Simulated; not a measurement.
## Run report: Tl3Cl3 (charge +1), single-point calculation

System: Tl3Cl3, charge +1, multiplicity 2.
Method: UKS PBEsol/def2-mTZVPP.

The geometry comes from this level: PBE-D4/def2-SVP.

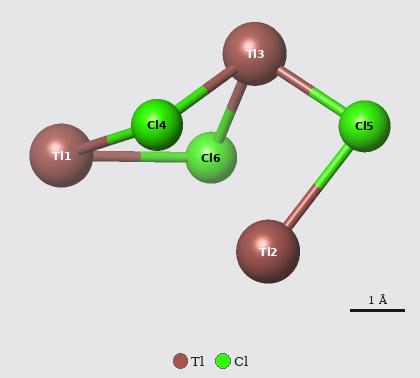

Fig. 1: The structure as given in the input (ball-and-stick view, seen at a tilt; atoms are numbered from 1 in the order of the input). Sticks mark near contacts. Bond lengths as drawn: Cl–Tl 2.61 to 2.97 Å.

The input
```yaml
crystal:
  periodic: [false, false, false]
  atoms:
    - {symbol: Tl, position_ang: [-2.340750, -0.787512, 1.844213]}
    - {symbol: Tl, position_ang: [1.968807, 0.330965, 1.100838]}
    - {symbol: Tl, position_ang: [-0.489570, 0.102319, -1.757232]}
    - {symbol: Cl, position_ang: [-0.998380, 1.516738, 0.530633]}
    - {symbol: Cl, position_ang: [2.046121, 0.714676, -1.828546]}
    - {symbol: Cl, position_ang: [-0.186228, -1.877175, 0.110093]}
basis:
  gaussian: {orbitals: def2-mTZVPP}
total_charge: 1
magnetization: {spin_polarized: true, initial_magnetization: 1}
hamiltonian: {xc: {name: PBEsol}}
scf: {omitted_lower_state_checks: [starts]}
```

Command:
```bash
dft run in.yaml --threads 4 --pin off --events-out ev --progress --plain --max-ram 4787MiB
```

Output
```
Functional definition: PBEsol
  name "PBEsol"
  cite "Perdew et al., Phys. Rev. Lett. 100, 136406 (2008) doi:10.1103/PhysRevLett.100.136406"
  cite "Perdew, Burke & Ernzerhof, Phys. Rev. Lett. 77, 3865 (1996) doi:10.1103/PhysRevLett.77.3865"
  parent pbesol
  exchange = pbesol_x
  correlation = pbesol_c
these checks for a lower state are left out or cut short: starts
1869 factors; their error is unknown
mean field evaluation 1: about -51558.9851 eV, gradient 3.9e1 eV
mean field evaluation 2: about -51453.7318 eV, gradient 1.3e2 eV
mean field evaluation 4: about -51567.9352 eV, gradient 9.6e0 eV
mean field evaluation 8: about -51568.4883 eV, gradient 1.2e-1 eV
mean field evaluation 16: about -51568.4785 eV, gradient 9.1e-4 eV
mean field -51568.47854219 eV, -1895.1066320552 hartree, gradient 8.0e-6 eV, S^2 0.751518; 0 other end points of the search recorded, 0 dependent functions left out
reference -51568.47859181 eV, -1895.1066338787 hartree; 57, 56 occupied and 132, 133 virtual orbitals, 1869 factors
Total energy: -51568.47859181 eV, -1895.1066338787 hartree
Checks for a lower state left out: starts
```

Results in brief

```csv
quantity,value
outcome,converged
total energy,−51568.4786 eV
⟨S²⟩,0.752
SCF solution under orbital rotations,stable
hardware,"4 threads of Arm Neoverse V2, 23 GiB of memory available, shared host"
wall time,6.5 s (CPU time 24 s)
peak memory,0.4 GiB
```
